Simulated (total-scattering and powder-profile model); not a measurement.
# CrSbO₄: the same powder, randomly packed and textured

CrSbO₄ (space group P2/m, No. 10), a = 5.068 Å, b = 3.121 Å, c = 5.345 Å and β = 110.5° (computed by DFT). The lines were simulated for Cu Kα₁ and Kα₂ radiation, once for crystallites that point in all directions alike and once for a sample with a preferred orientation. Lines that stand closer than their width are drawn as one, and each pattern is scaled to its own strongest.

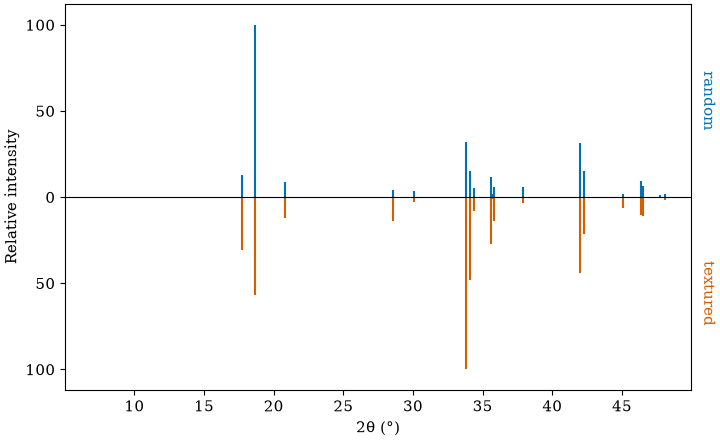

(011) at 33.8° changes most, from 32 % to 100 % of the strongest peak. The texture follows the March–Dollase function with parameter 1.5, over 1: crystallites lie mostly with (100) planes standing on the sample's surface, as needles do, and reflections of planes near to (100) lose. Positions don't change, so such a pattern still fits the lattice but not the intensities that the structure alone would give. Whether CrSbO₄ takes this structure at room conditions isn't tested here.
